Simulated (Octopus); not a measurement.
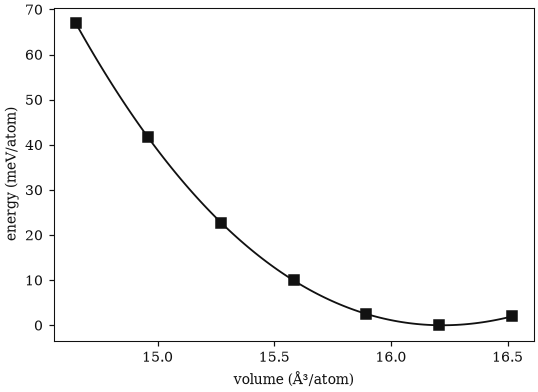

The picture above shows the energy against volume for ZnAu, space group Pm-3m (No. 221).

The given structure:
```yaml
crystal:
  lattice:
    - [3.14700, 0.00000, 0.00000]
    - [0.00000, 3.14700, 0.00000]
    - [0.00000, 0.00000, 3.14700]
  atoms:
    - { symbol: Au, position: [0.00000, 0.00000, 0.00000] }
    - { symbol: Zn, position: [0.50000, 0.50000, 0.50000] }
```

How it was computed, with Octopus 16.4: DFT on a real-space grid with pseudopotentials, no spin polarisation; energies at scaled volumes of the given cell, shape and fractions fixed, counted from the fit's minimum, third-order Birch-Murnaghan fit. Level: PBE.

```json
{"setting": "k mesh", "value": "8×8×8"}
{"setting": "occupations", "value": "Fermi–Dirac"}
{"setting": "smearing width", "value": "0.05 eV"}
{"setting": "potentials", "value": "pseudodojo_pbe"}
{"setting": "program settings", "value": "grid points 27,27,27"}
```

This calculation gives: equilibrium volume 16.22 Å³/atom and bulk modulus 119 GPa.

Now Au is replaced by Cu on all its sites, which gives ZnCu in the same structure. The second calculation uses k mesh 9×9×9. How do these quantities change?

The equilibrium volume falls from 16.22 to 13.07 Å³/atom (−19 %) and the bulk modulus hardly changes (119 and 119 GPa).

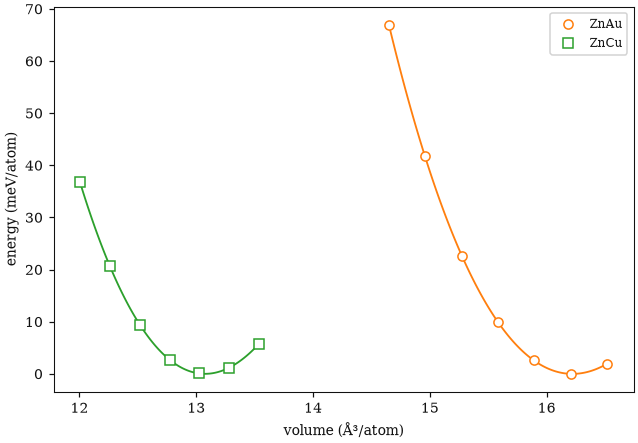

The two results together.

For ZnAu, limits of the calculation: spin-orbit coupling left out, heavy elements.

V0 and the bulk modulus come from third-order Birch–Murnaghan fits.

Run times: 16 timed runs behind this (PBE equation of state; inputs of 2 atoms) needed 3.5 to 31 min of wall time each (median 4.3 min), on one thread of Arm Neoverse V2. The hosts were shared with other jobs, which can slow a run.
